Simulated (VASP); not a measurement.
# TiSb2: cell size against the level of theory, part 2 of 3

Which functional gives the lattice of TiSb2 as experiment finds it, and is a dearer one worth its cost? The start is a cell from a database of measured crystal structures.

VASP 6.6.1, plane waves and PAW; the level of theory is named at each step.

Still holding for the runs below: The k-mesh is coarse for a metal.

So far. Step 2 (Relaxation with LDA): It ends with a largest force of 0.007 eV/Å and a pressure of -0.05 GPa. The volume lies -4.3 % from that of the database's start, which holds the thermal and zero-point expansion of its experiment. LDA is known to overbind. The conventional cell has a = 6.607 and c = 5.656 Å.

## (3) Relaxation with PBEsol

This step: PBEsol; plane waves and PAW (Ti_sv, Sb) (VASP 6.6.1).

PBEsol restores the gradient expansion of exchange and is tuned for the cells of solids.

File INCAR:

```
SYSTEM = TiSb2
PREC = Accurate
ENCUT = 520
EDIFF = 1E-06
NELM = 100
ISMEAR = -1
SIGMA = 0.05
LREAL = .FALSE.
ALGO = Normal
GGA = PS
NBANDS = 28
LASPH = .TRUE.
LORBIT = 11
LWAVE = .FALSE.
LCHARG = .FALSE.
KPAR = 4
IBRION = 2
NSW = 60
ISIF = 3
EDIFFG = -0.01
```

File POSCAR:

```
TiSb2
1.0
   -3.3300000000      3.3300000000      2.9090000000
    3.3300000000     -3.3300000000      2.9090000000
    3.3300000000      3.3300000000     -2.9090000000
Ti Sb
2 4
Direct
    0.2500000000      0.2500000000      0.0000000000
    0.7500000000      0.7500000000      0.0000000000
    0.6515600000      0.1515600000      0.8031200000
    0.1515600000      0.3484400000      0.5000000000
    0.3484400000      0.8484400000      0.1968800000
    0.8484400000      0.6515600000      0.5000000000
```

File KPOINTS:

```
Automatic mesh
0
Gamma
6 6 6
0 0 0
```

PAW data sets: Ti_sv and Sb (PBE family, release 64).

Run with:

```console
> mpirun -np 4 vasp_std
```

The log of the run:

```text
[banner, memory and clock lines left out]
running    4 mpi-ranks, on    1 nodes
 distrk:  each k-point on    1 cores,    4 groups
 distr:  one band on    1 cores,    1 groups

 POSCAR found type information on POSCAR TiSb
 POSCAR found :  2 types and       6 ions
 [... a notice as in an earlier step ...]

 LDA part: xc-table for (Slater+PW92), standard interpolation
 POSCAR, INCAR and KPOINTS ok, starting setup
 FFT: planning ... GRIDC
 FFT: planning ... GRID_SOFT
 FFT: planning ... GRID
 WAVECAR not read
 entering main loop
       N       E                     dE             d eps       ncg     rms          rms(c)
DAV:   1     0.436821216436E+03    0.43682E+03   -0.19500E+04  1680   0.152E+03
DAV:   2     0.160445561301E+02   -0.42078E+03   -0.41110E+03  1788   0.427E+02
DAV:   3    -0.354030883970E+02   -0.51448E+02   -0.50568E+02  2784   0.129E+02
DAV:   4    -0.402196274777E+02   -0.48165E+01   -0.47838E+01  2652   0.339E+01
DAV:   5    -0.404968967800E+02   -0.27727E+00   -0.27708E+00  2456   0.670E+00    0.145E+01
DAV:   6    -0.394368201526E+02    0.10601E+01   -0.44197E+01  2456   0.387E+01    0.922E+00
DAV:   7    -0.378463786434E+02    0.15904E+01   -0.16206E+01  2376   0.236E+01    0.496E+00
DAV:   8    -0.377030254695E+02    0.14335E+00   -0.13657E+00  2168   0.819E+00    0.972E-01
DAV:   9    -0.376986296890E+02    0.43958E-02   -0.79601E-02  2528   0.220E+00    0.544E-01
DAV:  10    -0.376985860461E+02    0.43643E-04   -0.12671E-02  2672   0.910E-01    0.132E-01
DAV:  11    -0.376983712998E+02    0.21475E-03   -0.26576E-03  2352   0.373E-01    0.609E-02
DAV:  12    -0.376983501465E+02    0.21153E-04   -0.25992E-04  2448   0.971E-02    0.630E-03
DAV:  13    -0.376983484540E+02    0.16925E-05   -0.11498E-05  2268   0.266E-02    0.329E-03
DAV:  14    -0.376983486337E+02   -0.17969E-06   -0.57438E-07  1288   0.470E-03
   1 F= -.37698349E+02 E0= -.37689478E+02  d E =-.376983E+02
 curvature:   0.00 expect dE= 0.000E+00 dE for cont linesearch  0.000E+00
 trial: gam= 0.00000 g(F)=  0.662E-02 g(S)=  0.759E-01 ort = 0.000E+00 (trialstep = 0.100E+01)
 search vector abs. value=  0.825E-01
 bond charge predicted
       N       E                     dE             d eps       ncg     rms          rms(c)
DAV:   1    -0.383427823327E+02   -0.64443E+00   -0.15725E+01  2388   0.395E+01    0.664E+00
DAV:   2    -0.380176460799E+02    0.32514E+00   -0.76131E+00  2512   0.202E+01    0.282E+00
DAV:   3    -0.377513220871E+02    0.26632E+00   -0.21020E+00  2388   0.842E+00    0.165E+00
DAV:   4    -0.377080138278E+02    0.43308E-01   -0.27833E-01  2584   0.391E+00    0.517E-01
DAV:   5    -0.377135922212E+02   -0.55784E-02   -0.40444E-02  2304   0.109E+00    0.327E-01
DAV:   6    -0.377166932320E+02   -0.31010E-02   -0.39599E-03  2740   0.278E-01    0.176E-01
DAV:   7    -0.377181784823E+02   -0.14853E-02   -0.34907E-03  2672   0.255E-01    0.424E-02
DAV:   8    -0.377182770271E+02   -0.98545E-04   -0.50614E-04  2496   0.977E-02    0.240E-02
DAV:   9    -0.377182905565E+02   -0.13529E-04   -0.45214E-05  2396   0.433E-02    0.470E-03
DAV:  10    -0.377182911989E+02   -0.64243E-06   -0.42383E-06  2292   0.139E-02
   2 F= -.37718291E+02 E0= -.37710117E+02  d E =-.199426E-01
[...]
3 F= -.37726043E+02 E0= -.37717577E+02  d E =-.276940E-01
[...]
4 F= -.37733092E+02 E0= -.37724756E+02  d E =-.704939E-02
[...]
5 F= -.37733580E+02 E0= -.37725236E+02  d E =-.753769E-02
[...]
6 F= -.37733578E+02 E0= -.37725231E+02  d E =-.753514E-02
 curvature:  -0.74 expect dE=-0.110E-03 dE for cont linesearch -0.135E-05
 ZBRENT: bracketing found
 ZBRENT: accuracy reached
 trial: gam= 0.00061 g(F)=  0.878E-04 g(S)=  0.611E-04 ort =-0.159E-03 (trialstep = 0.100E+01)
 search vector abs. value=  0.149E-03
 bond charge predicted
       N       E                     dE             d eps       ncg     rms          rms(c)
DAV:   1    -0.377340894263E+02   -0.51162E-03   -0.12200E-02  2348   0.109E+00    0.179E-01
DAV:   2    -0.377339106491E+02    0.17878E-03   -0.61275E-03  2448   0.573E-01    0.887E-02
DAV:   3    -0.377336724550E+02    0.23819E-03   -0.18384E-03  2444   0.243E-01    0.396E-02
DAV:   4    -0.377336472337E+02    0.25221E-04   -0.14860E-04  2684   0.898E-02    0.100E-02
DAV:   5    -0.377336499878E+02   -0.27541E-05   -0.22062E-05  2212   0.219E-02    0.889E-03
DAV:   6    -0.377336511497E+02   -0.11619E-05   -0.40901E-06  2172   0.112E-02    0.283E-03
DAV:   7    -0.377336510823E+02    0.67346E-07   -0.13444E-06  1436   0.538E-03
   7 F= -.37733651E+02 E0= -.37725338E+02  d E =-.732926E-04
 trial-energy change:   -0.000073  1 .order   -0.000076   -0.000149   -0.000004
 step:   1.0287(harm=  1.0287)  dis= 0.00075  next Energy=   -37.733654 (dE=-0.765E-04)
 reached required accuracy - stopping structural energy minimisation
```

It took 3.7 min on 4 MPI ranks of AMD EPYC 7R43, shared host; peak memory 1.1 GiB; 15 min of CPU time.

From OUTCAR (step 3):

```text
 Found     30 irreducible k-points:

   NELECT =      44.0000    total number of electrons

 E-fermi :   9.9141

 k-point     1 :       0.0000    0.0000    0.0000
  band No.  band energies     occupation
    ...
     18       6.8018      2.00000
     19       6.8018      2.00000
     20       7.4850      2.00000
     21       8.1751      2.00000
     22       8.9874      2.00000
     23      10.2839      0.00123
     24      10.7299      0.00000
     25      11.3564      0.00000
     26      11.3564      0.00000
     27      11.8073      0.00000
    ...

 k-point     2 :       0.1667   -0.0000    0.0000
  band No.  band energies     occupation
    ...
     18       7.1180      2.00000
     19       7.4058      2.00000
     20       7.8462      2.00000
     21       8.1222      2.00000
     22       9.0256      2.00000
     23      10.6573      0.00000
     24      10.7085      0.00000
     25      11.2104      0.00000
     26      11.2612      0.00000
     27      11.8131      0.00000
    ...

  Total       -0.0326829     -0.0326829     -0.0473076      0.0000000      0.0000000     -0.0000000
  in kB       -0.4158145     -0.4158145     -0.6018809      0.0000000      0.0000000     -0.0000000
  external PRESSURE =      -0.4778366 kB  Pullay stress =       0.0000000 kB

  energy-cutoff  :      520.00
  volume of cell :      125.93
      direct lattice vectors                 reciprocal lattice vectors
    -3.325746361  3.325746361  2.846380447     0.000000000  0.150342193  0.175661690
     3.325746361 -3.325746361  2.846380447     0.150342193  0.000000000  0.175661690
     3.325746361  3.325746361 -2.846380447     0.150342193  0.150342193  0.000000000

 POSITION                                       TOTAL-FORCE (eV/Angst)
 -----------------------------------------------------------------------------------
      0.00000      0.00000      1.42319        -0.000000      0.000000     -0.000000
      0.00000      0.00000      4.26957        -0.000000      0.000000     -0.000000
      1.01829      4.34404      0.00000        -0.006319     -0.006319     -0.000000
      2.30746      1.01829      0.00000         0.006319     -0.006319      0.000000
      2.30746     -1.01829      2.84638         0.006319      0.006319      0.000000
      1.01829      2.30746      2.84638        -0.006319      0.006319     -0.000000
 -----------------------------------------------------------------------------------
    total drift:                               -0.000000      0.000000     -0.000000

  FREE ENERGIE OF THE ION-ELECTRON SYSTEM (eV)
  ---------------------------------------------------
  free  energy   TOTEN  =       -37.7336510823 eV

  energy  without entropy=      -37.7170241351  energy(sigma->0) =      -37.72533761

 total charge
# of ion       s       p       d       tot
------------------------------------------
    1        2.162   6.106   2.024  10.293
    2        2.162   6.106   2.024  10.293
    3        1.156   1.256   0.049   2.461
    4        1.156   1.256   0.049   2.461
    5        1.156   1.256   0.049   2.461
    6        1.156   1.256   0.049   2.461
--------------------------------------------------
tot          8.947  17.238   4.245  30.430

[... 9 parts as in an earlier step ...]

[... 5 further parts left out ...]
```

CONTCAR:

```
TiSb2
   1.00000000000000
    -3.3257463612635507    3.3257463612635507    2.8463804468752554
     3.3257463612635507   -3.3257463612635507    2.8463804468752554
     3.3257463612635507    3.3257463612635507   -2.8463804468752554
  Ti              Sb
     2     4
Direct
     0.2500000000000000    0.2500000000000000    0.0000000000000000
     0.7500000000000000    0.7500000000000000    0.0000000000000000
     0.6530919019155953    0.1530919019155954    0.8061838038311836
     0.1530919019155954    0.3469080980844046    0.5000000000000000
     0.3469080980844046    0.8469080980844047    0.1938161961688164
     0.8469080980844047    0.6530919019155953    0.5000000000000000
```

The PAW data sets were made with PBE, which is usual practice but a small mismatch for other functionals.

Relaxation path:

```tsv
step	energy less that of the first step (eV)	largest force (eV/Å)	pressure (GPa)	volume (Å³)
1	0.0000	0.1852	-2.08	129.03
2	-0.0199	0.0953	1.79	123.88
3	-0.0277	0.1280	0.38	125.62
4	-0.0347	0.0163	0.13	125.76
5	-0.0352	0.0186	0.06	125.80
6	-0.0352	0.0213	0.05	125.81
7	-0.0353	0.0089	-0.05	125.93
```

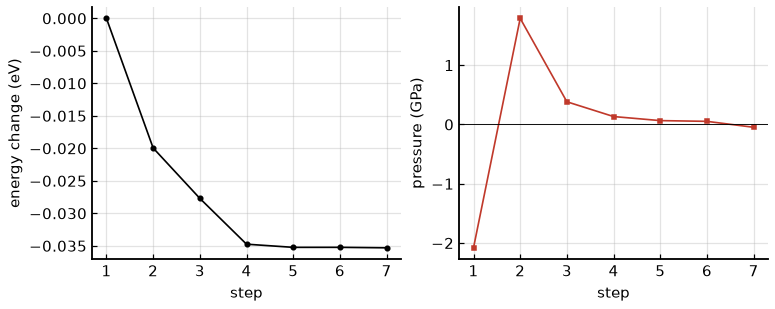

Energy and pressure along the relaxation.

```tsv
conventional cell, symmetrised	before	after	change
a (Å)	6.660	6.651	-0.1 %
b (Å)	6.660	6.651	-0.1 %
c (Å)	5.818	5.693	-2.2 %
volume (Å³/atom)	21.51	20.99	-2.4 %
```

The atoms that moved most (Å, as changes of fractional coordinates times the final cell):

```tsv
atom	dx	dy	dz	length
Sb3	0.010	0.010	0.000	0.014
Sb4	-0.010	0.010	0.000	0.014
Sb5	-0.010	-0.010	0.000	0.014
Sb6	0.010	-0.010	0.000	0.014
```

Final coordinates:

```xyz
6
Lattice="-3.3257 3.3257 2.8464 3.3257 -3.3257 2.8464 3.3257 3.3257 -2.8464" Properties=species:S:1:pos:R:3 pbc="T T T"
Ti    0.0000    0.0000    1.4232
Ti    0.0000    0.0000    4.2696
Sb    1.0183    4.3440    0.0000
Sb    2.3075    1.0183    0.0000
Sb    2.3075   -1.0183    2.8464
Sb    1.0183    2.3075    2.8464
```

Numbers from this step:

```yaml
free_energy_toten: -37.73 eV
energy_at_zero_smearing: -37.73 eV
fermi_energy: 9.914 eV
pressure: -0.04778 GPa
scf_cycles_over_all_ionic_steps: 60
```

It ends at 20.99 Å³/atom, -2.4 % from the start, with -0.05 GPa left. The conventional cell has a = 6.651 and c = 5.693 Å.

## (4) Relaxation with r2SCAN

This step: r2SCAN; plane waves and PAW (Ti_sv, Sb) (VASP 6.6.1).

r2SCAN adds the kinetic-energy density, costs more than a GGA and is run with LASPH.

Changes to INCAR since step 3:

```diff
@@ -9,5 +9,5 @@
 ALGO = Normal
-GGA = PS
+METAGGA = R2SCAN
+LASPH = .TRUE.
 NBANDS = 28
-LASPH = .TRUE.
 LORBIT = 11
```

POSCAR is that of step 3.

KPOINTS is that of step 3.

Run with:

```console
> mpirun -np 4 vasp_std
```

The log of the run:

```text
[banner, memory and clock lines left out]
running    4 mpi-ranks, on    1 nodes
[...]
[... a notice as in an earlier step ...]

 LDA part: xc-table for (None), standard interpolation
 POSCAR, INCAR and KPOINTS ok, starting setup
[...]
entering main loop
       N       E                     dE             d eps       ncg     rms          rms(c)
DAV:   1     0.359636249724E+03    0.35964E+03   -0.20275E+04  1680   0.158E+03
DAV:   2    -0.806294156317E+02   -0.44027E+03   -0.43058E+03  1784   0.445E+02
DAV:   3    -0.135179319509E+03   -0.54550E+02   -0.53596E+02  2804   0.136E+02
DAV:   4    -0.140906504695E+03   -0.57272E+01   -0.56815E+01  2688   0.371E+01
[...]
DAV:  13    -0.131207014382E+03   -0.84369E-05   -0.33820E-05  2272   0.418E-02    0.134E-02
DAV:  14    -0.131207012485E+03    0.18968E-05   -0.93100E-06  2160   0.175E-02    0.332E-03
DAV:  15    -0.131207013213E+03   -0.72817E-06   -0.70029E-07  1168   0.684E-03
   1 F= -.13120701E+03 E0= -.13119908E+03  d E =-.131207E+03
[... from here on, the cycles between the ionic steps are left out ...]
   2 F= -.13121119E+03 E0= -.13120339E+03  d E =-.417443E-02
   3 F= -.13121480E+03 E0= -.13120695E+03  d E =-.778754E-02
   4 F= -.13121641E+03 E0= -.13120883E+03  d E =-.161290E-02
   5 F= -.13121674E+03 E0= -.13120934E+03  d E =-.193888E-02
[...]
reached required accuracy - stopping structural energy minimisation
```

Run time: 12 min. Hardware: 4 MPI ranks; peak memory 1.2 GiB.

OUTCAR, selected parts (step 4):

```text
  Total        0.0071510      0.0071510     -0.0171362      0.0000000      0.0000000      0.0000000
  in kB        0.0879453      0.0879453     -0.2107481      0.0000000      0.0000000      0.0000000
  external PRESSURE =      -0.0116192 kB  Pullay stress =       0.0000000 kB

 POSITION                                       TOTAL-FORCE (eV/Angst)
 -----------------------------------------------------------------------------------
      0.00000      0.00000      1.44604         0.000000      0.000000     -0.000000
      0.00000      0.00000      4.33812        -0.000000      0.000000     -0.000000
      1.01923      4.37503      0.00000        -0.006147     -0.006147     -0.000000
      2.33657      1.01923     -0.00000         0.006147     -0.006147     -0.000000
      2.33657     -1.01923      2.89208         0.006147      0.006147      0.000000
      1.01923      2.33657      2.89208        -0.006147      0.006147     -0.000000
 -----------------------------------------------------------------------------------
    total drift:                               -0.000000      0.000000     -0.000000

  FREE ENERGIE OF THE ION-ELECTRON SYSTEM (eV)
  ---------------------------------------------------
  free  energy   TOTEN  =      -131.2167396402 eV

  energy  without entropy=     -131.2019386645  energy(sigma->0) =     -131.20933915

[... 2 parts as in an earlier step ...]

[... 2 further parts left out ...]
[key lines of the parts left out:]
E-fermi :   9.5740
```

The steps of the relaxation:

```tsv
step	energy less that of the first step (eV)	largest force (eV/Å)	pressure (GPa)	volume (Å³)
1	0.0000	0.0563	1.11	129.03
2	-0.0042	0.0158	-1.06	131.83
3	-0.0078	0.0121	-0.20	130.68
4	-0.0094	0.0006	-0.07	130.43
5	-0.0097	0.0087	0.00	130.28
```

```tsv
conventional cell, symmetrised	before	after	change
a (Å)	6.660	6.712	+0.8 %
b (Å)	6.660	6.712	+0.8 %
c (Å)	5.818	5.784	-0.6 %
volume (Å³/atom)	21.51	21.71	+1.0 %
```

Final coordinates:

```xyz
6
Lattice="-3.3558 3.3558 2.8921 3.3558 -3.3558 2.8921 3.3558 3.3558 -2.8921" Properties=species:S:1:pos:R:3 pbc="T T T"
Ti    0.0000    0.0000    1.4460
Ti    0.0000    0.0000    4.3381
Sb    1.0192    4.3750    0.0000
Sb    2.3366    1.0192    0.0000
Sb    2.3366   -1.0192    2.8921
Sb    1.0192    2.3366    2.8921
```

It ends at 21.71 Å³/atom, +1.0 % from the start, with 0.00 GPa left. The conventional cell has a = 6.712 and c = 5.784 Å.

## (5) Relaxation with r2SCAN + rVV10

This step: r2SCAN with rVV10; plane waves and PAW (Ti_sv, Sb) (VASP 6.6.1).

LUSE_VDW switches on a nonlocal correlation term for dispersion.

Changes to INCAR since step 4:

```diff
@@ -10,2 +10,6 @@
 METAGGA = R2SCAN
+LUSE_VDW = .TRUE.
+IVDW_NL = 2
+BPARAM = 11.95
+CPARAM = 0.0093
 LASPH = .TRUE.
```

POSCAR is that of step 4.

KPOINTS is that of step 4.

Run with:

```console
> mpirun -np 4 vasp_std
```

The log of the run:

```text
[banner, memory and clock lines left out]
running    4 mpi-ranks, on    1 nodes
[...]
|                                                                             |
|               ----> ADVICE to this user running VASP <----                  |
|                                                                             |
|     You have switched on vdW-DFT.                                           |
|     This routine was written and supplied by Jiri Klimes. We recommend      |
|     that you carefully read and cite the following publications:            |
|       J. Klimes, D.R. Bowler, A. Michelides                                 |
|          J. Phys.: Cond Matt. 22 022201 (2010)                              |
|       J. Klimes, D.R. Bowler, A. Michelides                                 |
|          Phys. Rev. B. 83, 195131 (2011)                                    |
|     and references therein.                                                 |
|                                                                             |

[...]
Total rVV10 correction in eV:      1.0020440    61.1669319
Total rVV10 correction in eV:      1.0020440    61.1669319
Total rVV10 correction in eV:      1.0020440    61.1669319
Total rVV10 correction in eV:      1.0020440    61.1669319
Total rVV10 correction in eV:      1.0020421    61.1669319
Total rVV10 correction in eV:      1.0020421    61.1669319
Total rVV10 correction in eV:      1.0020421    61.1669319
Total rVV10 correction in eV:      1.0020421    61.1669319
   1 F= -.13020423E+03 E0= -.13019630E+03  d E =-.130204E+03
[... from here on, the cycles between the ionic steps are left out ...]
   2 F= -.13020943E+03 E0= -.13020185E+03  d E =-.519678E-02
   3 F= -.13020948E+03 E0= -.13020195E+03  d E =-.524971E-02
   4 F= -.13021088E+03 E0= -.13020379E+03  d E =-.140330E-02
   5 F= -.13021104E+03 E0= -.13020385E+03  d E =-.155898E-02
   6 F= -.13021104E+03 E0= -.13020384E+03  d E =-.155932E-02
   7 F= -.13021063E+03 E0= -.13020327E+03  d E =-.115097E-02
   8 F= -.13021103E+03 E0= -.13020383E+03  d E =-.155520E-02
   9 F= -.13021106E+03 E0= -.13020386E+03  d E =-.279731E-04
 trial-energy change:   -0.000028  1 .order   -0.000026   -0.000051   -0.000001
 step:   0.9959(harm=  0.9959)  dis= 0.00054  next Energy=  -130.211060 (dE=-0.264E-04)
 reached required accuracy - stopping structural energy minimisation
```

The job ended after 35 min (4 MPI ranks; peak memory 2.4 GiB; 2.3 h of CPU time).

Parts of OUTCAR (step 5):

```text
  Total        0.0146452      0.0146452     -0.0266776      0.0000000      0.0000000     -0.0000000
  in kB        0.1816893      0.1816893     -0.3309631      0.0000000      0.0000000     -0.0000000
  external PRESSURE =       0.0108051 kB  Pullay stress =       0.0000000 kB

 POSITION                                       TOTAL-FORCE (eV/Angst)
 -----------------------------------------------------------------------------------
      0.00000      0.00000      1.44024         0.000000     -0.000000      0.000000
      0.00000      0.00000      4.32072        -0.000000     -0.000000      0.000000
      1.01731      4.36523      0.00000        -0.002554     -0.002554      0.000000
      2.33062      1.01731      0.00000         0.002554     -0.002554      0.000000
      2.33062     -1.01731      2.88048         0.002554      0.002554     -0.000000
      1.01731      2.33062      2.88048        -0.002554      0.002554     -0.000000
 -----------------------------------------------------------------------------------
    total drift:                               -0.000000      0.000000     -0.000000

  FREE ENERGIE OF THE ION-ELECTRON SYSTEM (eV)
  ---------------------------------------------------
  free  energy   TOTEN  =      -130.2110614603 eV

  energy  without entropy=     -130.1966549206  energy(sigma->0) =     -130.20385819

[... 2 parts as in an earlier step ...]

[... 2 further parts left out ...]
[key lines of the parts left out:]
E-fermi :   9.6857
```

Relaxation path:

```tsv
step	energy less that of the first step (eV)	largest force (eV/Å)	pressure (GPa)	volume (Å³)
1	0.0000	0.0632	0.29	129.03
2	-0.0052	0.0032	-0.38	129.75
3	-0.0052	0.0037	-0.46	129.83
4	-0.0067	0.0184	0.13	128.95
5	-0.0068	0.0150	-0.02	129.16
6	-0.0068	0.0148	0.00	129.17
7	-0.0064	0.0094	-0.24	129.50
8	-0.0068	0.0145	-0.04	129.19
9	-0.0068	0.0036	0.00	129.14
```

```tsv
conventional cell, symmetrised	before	after	change
a (Å)	6.660	6.696	+0.5 %
b (Å)	6.660	6.696	+0.5 %
c (Å)	5.818	5.761	-1.0 %
volume (Å³/atom)	21.51	21.52	+0.1 %
```

Final coordinates:

```
Ti Sb
1.0
    -3.34793    3.34793    2.88048
     3.34793   -3.34793    2.88048
     3.34793    3.34793   -2.88048
Ti Sb
2 4
Cartesian
  0.0000 0.0000 1.4402
  0.0000 0.0000 4.3207
  1.0173 4.3652 0.0000
  2.3306 1.0173 0.0000
  2.3306 -1.0173 2.8805
  1.0173 2.3306 2.8805
```

It ends at 21.52 Å³/atom, +0.1 % from the start, with 0.00 GPa left. The conventional cell has a = 6.696 and c = 5.761 Å. Against plain r2SCAN, the dispersion term moves a by -0.2 % and c by -0.4 %.

[end of part 2 of 3]

[Lines on the potential files, build, host, timing and source positions are cut from VASP's logs without a mark.]

[Logs are printed without paths, hosts, clocks, repeated set-up lines and the standing remarks that a program may print on its own settings, such as how far it seeks lower states.]

[Hosts, paths, dates, database ids (printed as entryN), source tags and the programs' standing remarks are cut or masked in the printed files.]

[A measured line is paired with the nearest computed mode of its activity, which favours agreement.]

[In band tables of VASP the shares of atoms and orbitals are scaled to a sum of 1 inside the atoms' spheres.]
